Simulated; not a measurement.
**C₃H₃F₅O: molecular dynamics (part 1 of 2)**

- system: C₃H₃F₅O
- method: RKS PBE/def2-SVP

The geometry comes from this level: PBE0-D4/def2-TZVP. Figures and captions count atoms from 1; the log counts them from 0 in places.

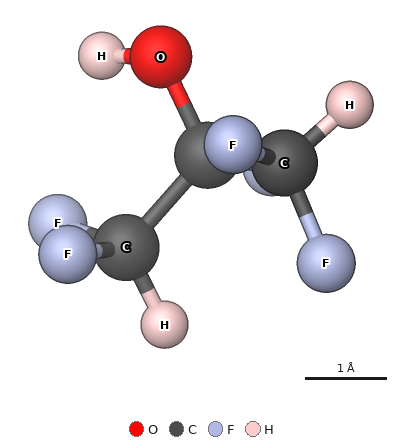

**Figure 1.** The input geometry (ball-and-stick view, seen at a tilt). Bond lengths as drawn: C–C 1.53 Å, C–F 1.34 to 1.38 Å, C–H 1.09 Å, C–O 1.36 Å and H–O 0.97 Å.

## The input
```yaml
crystal:
  periodic: [false, false, false]
  atoms:
    - {symbol: O, position_ang: [1.306771, 0.951027, 0.068548]}
    - {symbol: C, position_ang: [0.441303, -0.078649, -0.096822]}
    - {symbol: F, position_ang: [1.051967, -1.137740, -0.744095]}
    - {symbol: C, position_ang: [-0.759839, 0.280775, -0.982062]}
    - {symbol: F, position_ang: [-0.267411, 0.858693, -2.109323]}
    - {symbol: F, position_ang: [-1.546310, 1.181143, -0.372009]}
    - {symbol: C, position_ang: [0.066978, -0.611807, 1.289185]}
    - {symbol: F, position_ang: [-0.866553, -1.579960, 1.144993]}
    - {symbol: F, position_ang: [-0.445602, 0.355570, 2.062879]}
    - {symbol: H, position_ang: [1.411641, 1.413976, -0.771975]}
    - {symbol: H, position_ang: [-1.345766, -0.596771, -1.261073]}
    - {symbol: H, position_ang: [0.952830, -1.036247, 1.771762]}
basis:
  gaussian: {orbitals: def2-SVP}
hamiltonian: {xc: {name: PBE}}
md: {timestep: 0.5 fs, n_steps: 30, ensemble: nvt_langevin, temperature: 1000, initial_velocities: maxwell_boltzmann, friction: 0.01, seed: 433}
```

Machine: 5 CPU threads, shared host.

Run as:
```bash
dft run in.yaml --threads 5 --pin off --events-out ev --progress --plain --max-ram 66560MiB --backend cpu
```

## The program's output
```
Functional definition: PBE
  name "PBE"
  cite "Perdew, Burke & Ernzerhof, Phys. Rev. Lett. 77, 3865 (1996) doi:10.1103/PhysRevLett.77.3865"
  parent pbe
  parameter kappa = 0.804
  parameter beta = 0.06672455060314922
  exchange = pbe_x(kappa = kappa, mu = beta*pi^2/3)
  correlation = pbe_c(beta = beta)
1531 factors; their error is unknown
mean field evaluation 1: about -18753.4635 eV, gradient 5.4e1 eV
mean field evaluation 2: about -18747.1778 eV, gradient 8.2e1 eV
mean field evaluation 4: about -18758.1285 eV, gradient 3.5e0 eV
mean field evaluation 8: about -18758.1436 eV, gradient 1.2e-1 eV
mean field evaluation 16: about -18758.0374 eV, gradient 9.8e-4 eV
mean field -18758.03740305 eV, -689.3451599077 hartree, gradient 2.6e-5 eV, S^2 0.000000; 0 other end points of the search recorded, 0 dependent functions left out
the calculation of the forces begins
reference -18758.03742654 eV, -689.3451607710 hartree; 37, 37 occupied and 104, 104 virtual orbitals, 1531 factors
md step     0: t =     0.00 fs  T =   916.7 K  F+E_penalty+E_count = -18758.03740305 eV  E_kin = 1.421860 eV  (30 SCF iters)
these checks for a lower state are left out or cut short: starts, cluster_reference, orbital_swaps, neighbouring_geometries, increment
1531 factors; their error is unknown
mean field -18758.03762353 eV, -689.3451680100 hartree, gradient 2.0e-5 eV, S^2 0.000000; 0 other end points of the search recorded, 0 dependent functions left out
the calculation of the forces begins
reference -18758.03764703 eV, -689.3451688738 hartree; 37, 37 occupied and 104, 104 virtual orbitals, 1531 factors
md step     1: t =     0.50 fs  T =   917.6 K  F+E_penalty+E_count = -18758.03762353 eV  E_kin = 1.423369 eV  (31 SCF iters)
[... from here on the SCF iterations and repeated set-up lines of each step are left out, up to the last step ...]
md step     2: t =     1.00 fs  T =   948.0 K  F+E_penalty+E_count = -18758.00297195 eV  E_kin = 1.470387 eV  (31 SCF iters)
md step     3: t =     1.50 fs  T =   823.6 K  F+E_penalty+E_count = -18757.93645198 eV  E_kin = 1.277483 eV  (31 SCF iters)
md step     4: t =     2.00 fs  T =   763.5 K  F+E_penalty+E_count = -18757.84864932 eV  E_kin = 1.184254 eV  (31 SCF iters)
md step     5: t =     2.50 fs  T =   648.4 K  F+E_penalty+E_count = -18757.74962434 eV  E_kin = 1.005731 eV  (31 SCF iters)
md step     6: t =     3.00 fs  T =   593.1 K  F+E_penalty+E_count = -18757.65186849 eV  E_kin = 0.919911 eV  (31 SCF iters)
md step     7: t =     3.50 fs  T =   557.6 K  F+E_penalty+E_count = -18757.56019634 eV  E_kin = 0.864961 eV  (31 SCF iters)
md step     8: t =     4.00 fs  T =   521.6 K  F+E_penalty+E_count = -18757.48421739 eV  E_kin = 0.809031 eV  (31 SCF iters)
md step     9: t =     4.50 fs  T =   527.0 K  F+E_penalty+E_count = -18757.43082215 eV  E_kin = 0.817399 eV  (31 SCF iters)
md step    10: t =     5.00 fs  T =   541.2 K  F+E_penalty+E_count = -18757.39355638 eV  E_kin = 0.839536 eV  (31 SCF iters)
md step    11: t =     5.50 fs  T =   539.2 K  F+E_penalty+E_count = -18757.36811836 eV  E_kin = 0.836320 eV  (32 SCF iters)
md step    12: t =     6.00 fs  T =   492.5 K  F+E_penalty+E_count = -18757.35036623 eV  E_kin = 0.763906 eV  (32 SCF iters)
md step    13: t =     6.50 fs  T =   481.0 K  F+E_penalty+E_count = -18757.33441341 eV  E_kin = 0.746080 eV  (32 SCF iters)
md step    14: t =     7.00 fs  T =   431.1 K  F+E_penalty+E_count = -18757.31899842 eV  E_kin = 0.668736 eV  (32 SCF iters)
md step    15: t =     7.50 fs  T =   455.3 K  F+E_penalty+E_count = -18757.30821196 eV  E_kin = 0.706296 eV  (32 SCF iters)
md step    16: t =     8.00 fs  T =   450.9 K  F+E_penalty+E_count = -18757.30397673 eV  E_kin = 0.699363 eV  (32 SCF iters)
md step    17: t =     8.50 fs  T =   537.5 K  F+E_penalty+E_count = -18757.31582304 eV  E_kin = 0.833685 eV  (32 SCF iters)
md step    18: t =     9.00 fs  T =   549.7 K  F+E_penalty+E_count = -18757.35135476 eV  E_kin = 0.852677 eV  (31 SCF iters)
md step    19: t =     9.50 fs  T =   614.4 K  F+E_penalty+E_count = -18757.41101033 eV  E_kin = 0.952937 eV  (31 SCF iters)
md step    20: t =    10.00 fs  T =   674.0 K  F+E_penalty+E_count = -18757.47996997 eV  E_kin = 1.045428 eV  (31 SCF iters)
md step    21: t =    10.50 fs  T =   673.1 K  F+E_penalty+E_count = -18757.53547097 eV  E_kin = 1.044124 eV  (31 SCF iters)
md step    22: t =    11.00 fs  T =   722.2 K  F+E_penalty+E_count = -18757.56415271 eV  E_kin = 1.120232 eV  (31 SCF iters)
md step    23: t =    11.50 fs  T =   750.7 K  F+E_penalty+E_count = -18757.55967518 eV  E_kin = 1.164418 eV  (31 SCF iters)
md step    24: t =    12.00 fs  T =   690.5 K  F+E_penalty+E_count = -18757.52365059 eV  E_kin = 1.071121 eV  (31 SCF iters)
md step    25: t =    12.50 fs  T =   632.6 K  F+E_penalty+E_count = -18757.46635064 eV  E_kin = 0.981269 eV  (31 SCF iters)
md step    26: t =    13.00 fs  T =   593.1 K  F+E_penalty+E_count = -18757.39634048 eV  E_kin = 0.919977 eV  (31 SCF iters)
md step    27: t =    13.50 fs  T =   549.6 K  F+E_penalty+E_count = -18757.32628598 eV  E_kin = 0.852504 eV  (31 SCF iters)
md step    28: t =    14.00 fs  T =   507.4 K  F+E_penalty+E_count = -18757.26612027 eV  E_kin = 0.786969 eV  (31 SCF iters)
md step    29: t =    14.50 fs  T =   503.2 K  F+E_penalty+E_count = -18757.21937947 eV  E_kin = 0.780555 eV  (32 SCF iters)
these checks for a lower state are left out or cut short: starts, cluster_reference, orbital_swaps, neighbouring_geometries, increment
1531 factors; their error is unknown
mean field -18757.18615288 eV, -689.3138770407 hartree, gradient 1.9e-5 eV, S^2 0.000000; 0 other end points of the search recorded, 0 dependent functions left out
the calculation of the forces begins
reference -18757.18617622 eV, -689.3138778986 hartree; 37, 37 occupied and 104, 104 virtual orbitals, 1531 factors
1531 factors; their error is unknown
mean field evaluation 256: about -18745.7132 eV, gradient 8.3e1 eV
mean field -18757.18615288 eV, -689.3138770407 hartree, gradient 2.2e-5 eV, S^2 0.000000; 1 other end points of the search recorded, 0 dependent functions left out
the calculation of the forces begins
reference -18757.18617622 eV, -689.3138778986 hartree; 37, 37 occupied and 104, 104 virtual orbitals, 1531 factors
md step    30: t =    15.00 fs  T =   469.5 K  F+E_penalty+E_count = -18757.18615288 eV  E_kin = 0.728325 eV  (31 SCF iters)
```

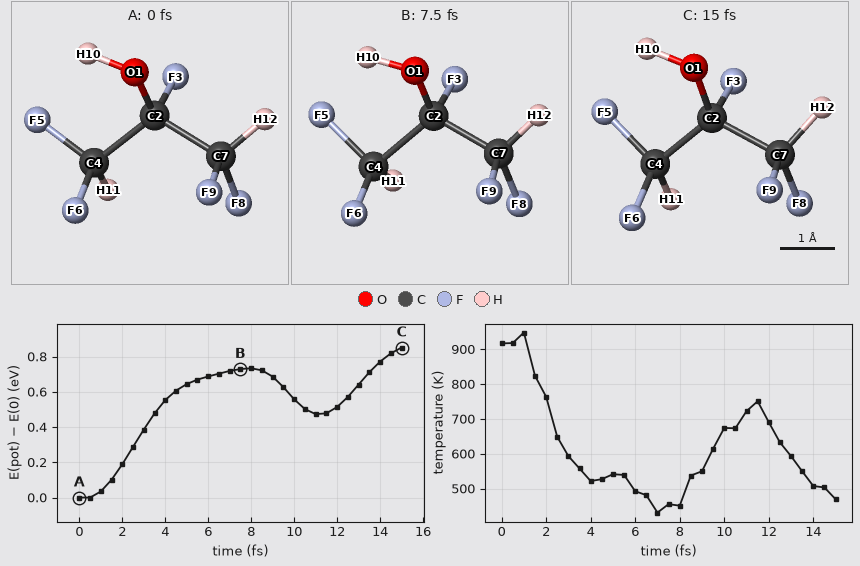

**Figure 2.** Frames of the molecular dynamics (ball-and-stick, seen at a tilt) above the curves, on which the letters mark them. The trajectory kept here has 31 frames over 15 fs. The temperature starts at 917 K, ranges from 431 to 948 K and averages 586 K over the second half. The potential energy ends 0.851 eV above its first value. After an unweighted best fit of the last frame on the first, the root-mean-square displacement is 0.13 Å, and F5 has moved furthest (0.25 Å).

```
Total energy: -18757.18617622 eV, -689.3138778986 hartree
Atom 0 at     1.401358     0.948751     0.053677 Å, force    -1.313158    -0.208352     0.071789 eV/Å
Atom 1 at     0.395251    -0.009929    -0.075313 Å, force     1.768122    -1.020148     0.027035 eV/Å
Atom 2 at     0.944365    -1.113445    -0.736298 Å, force     0.434995    -0.679969    -0.744282 eV/Å
Atom 3 at    -0.772763     0.287006    -0.947024 Å, force    -2.287353     0.751935    -0.567947 eV/Å
Atom 4 at    -0.090484     0.729745    -2.091785 Å, force    -1.696048     0.399929     0.210872 eV/Å
Atom 5 at    -1.678774     1.232908    -0.368041 Å, force     1.824061    -0.589576    -1.147676 eV/Å
Atom 6 at     0.075464    -0.631741     1.250750 Å, force     1.610657    -2.237098    -0.397376 eV/Å
Atom 7 at    -0.897986    -1.621018     1.125817 Å, force     0.613695     0.433671    -0.192109 eV/Å
Atom 8 at    -0.408174     0.290331     2.016304 Å, force    -0.554585     1.512763     2.381138 eV/Å
Atom 9 at     1.508514     1.383389    -0.823128 Å, force    -0.164724    -0.186673     0.160829 eV/Å
Atom 10 at    -1.508052    -0.591586    -1.151967 Å, force     1.573675     0.846652    -0.092016 eV/Å
Atom 11 at     1.104217    -1.163381     1.548547 Å, force    -1.809336     0.976866     0.289744 eV/Å
Dipole moment:     0.124782     0.027141    -0.151820 e Å
```

## Trajectory as extended XYZ (Å, eV, eV/Å), 17 of the 31 frames kept, from step=0 to step=30
```
12
Properties=species:S:1:pos:R:3:forces:R:3 step=0 time_fs=0.0 energy=-18758.03740 temperature=916.7
O     1.3068    0.9510    0.0685    0.2657   0.1858   0.7249
C     0.4413   -0.0786   -0.0968   -0.1249   0.0172   0.1149
F     1.0520   -1.1377   -0.7441    0.2832  -0.5828  -0.3530
C    -0.7598    0.2808   -0.9821    0.1815   0.1203   0.1255
F    -0.2674    0.8587   -2.1093    0.3177   0.2561  -0.5536
F    -1.5463    1.1811   -0.3720   -0.4148   0.3962   0.3819
C     0.0670   -0.6118    1.2892   -0.1447   0.1484  -0.1588
F    -0.8666   -1.5800    1.1450   -0.4115  -0.5052  -0.1181
F    -0.4456    0.3556    2.0629   -0.1994   0.5258   0.3675
H     1.4116    1.4140   -0.7720   -0.0112   0.2748  -0.6460
H    -1.3458   -0.5968   -1.2611   -0.3297  -0.5848  -0.1343
H     0.9528   -1.0362    1.7718    0.5882  -0.2517   0.2492
12
Properties=species:S:1:pos:R:3:forces:R:3 step=2 time_fs=1.0 energy=-18758.00297 temperature=948.0
O     1.3080    0.9478    0.0690    0.5423   0.7324   0.2849
C     0.4409   -0.0688   -0.0906   -0.4052  -0.1602  -0.3392
F     1.0426   -1.1329   -0.7426    0.2759  -0.5856  -0.4409
C    -0.7698    0.2985   -0.9726    0.6275  -1.3474  -0.3659
F    -0.2534    0.8506   -2.1067    0.1687   0.4833  -0.4912
F    -1.5512    1.1811   -0.3713   -0.7753   0.6970   0.4207
C     0.0688   -0.6137    1.2676    0.5083  -0.1451   1.3447
F    -0.8680   -1.5832    1.1442   -0.1660  -0.4023  -0.2205
F    -0.4430    0.3491    2.0623   -0.2368   0.4927   0.1791
H     1.3989    1.4128   -0.7853   -0.0409   0.0366  -0.1442
H    -1.3075   -0.6354   -1.2715   -0.1985   0.2584   0.1703
H     0.9867   -1.0150    1.7896   -0.3001  -0.0600  -0.3977
12
Properties=species:S:1:pos:R:3:forces:R:3 step=4 time_fs=2.0 energy=-18757.84865 temperature=763.5
O     1.3106    0.9451    0.0690    0.7453   1.2431  -0.2002
C     0.4410   -0.0602   -0.0847   -0.6676  -0.2683  -0.7806
F     1.0338   -1.1279   -0.7408    0.2892  -0.6198  -0.5479
C    -0.7804    0.3145   -0.9648    1.2612  -2.6799  -0.8104
F    -0.2389    0.8427   -2.1043    0.0147   0.7021  -0.4259
F    -1.5566    1.1807   -0.3705   -1.1577   1.0303   0.4811
C     0.0718   -0.6169    1.2482    0.8197  -0.2860   2.6420
F    -0.8695   -1.5876    1.1429    0.0783  -0.2771  -0.3099
F    -0.4403    0.3436    2.0619   -0.2374   0.4105  -0.0086
H     1.3819    1.4145   -0.8001   -0.0463  -0.2116   0.3837
H    -1.2698   -0.6695   -1.2834   -0.2033   0.9610   0.4349
H     1.0158   -0.9965    1.8016   -0.8962  -0.0041  -0.8582
12
Properties=species:S:1:pos:R:3:forces:R:3 step=6 time_fs=3.0 energy=-18757.65187 temperature=593.1
O     1.3137    0.9429    0.0690    0.9125   1.6192  -0.4624
C     0.4420   -0.0513   -0.0795   -0.9190  -0.4264  -1.1235
F     1.0266   -1.1231   -0.7388    0.3078  -0.6514  -0.6491
C    -0.7897    0.3264   -0.9569    1.9785  -3.6251  -1.1999
F    -0.2247    0.8350   -2.1018   -0.1376   0.8719  -0.3477
F    -1.5629    1.1796   -0.3704   -1.5046   1.3356   0.5561
C     0.0764   -0.6188    1.2327    0.8275  -0.4036   3.6036
F    -0.8705   -1.5919    1.1415    0.3252  -0.1293  -0.3892
F    -0.4379    0.3385    2.0603   -0.2512   0.3848  -0.1209
H     1.3691    1.4108   -0.8106   -0.0107  -0.3071   0.6591
H    -1.2322   -0.6942   -1.2901   -0.3433   1.3824   0.6036
H     1.0345   -0.9785    1.8089   -1.1851  -0.0509  -1.1297
12
Properties=species:S:1:pos:R:3:forces:R:3 step=8 time_fs=4.0 energy=-18757.48422 temperature=521.6
O     1.3168    0.9415    0.0699    1.0706   1.9394  -0.6769
C     0.4448   -0.0425   -0.0753   -1.2644  -0.6533  -1.3138
F     1.0201   -1.1198   -0.7373    0.3362  -0.6589  -0.7394
C    -0.7994    0.3350   -0.9487    2.7144  -4.1401  -1.4727
F    -0.2111    0.8267   -2.0999   -0.3039   0.9975  -0.2421
F    -1.5714    1.1809   -0.3700   -1.7288   1.5200   0.5770
C     0.0819   -0.6221    1.2216    0.5851  -0.3422   4.1167
F    -0.8724   -1.5953    1.1401    0.5364  -0.0222  -0.4522
F    -0.4360    0.3342    2.0578   -0.2480   0.3633  -0.1772
H     1.3555    1.4073   -0.8184    0.0461  -0.3490   0.8525
H    -1.1968   -0.7079   -1.2909   -0.5745   1.5495   0.6841
H     1.0411   -0.9612    1.8050   -1.1692  -0.2041  -1.1560
```

The run behind this (12 atoms in its input) took 66 s of wall time on 5 threads of AMD EPYC 7R13. The machine was shared, and the program was a development build.
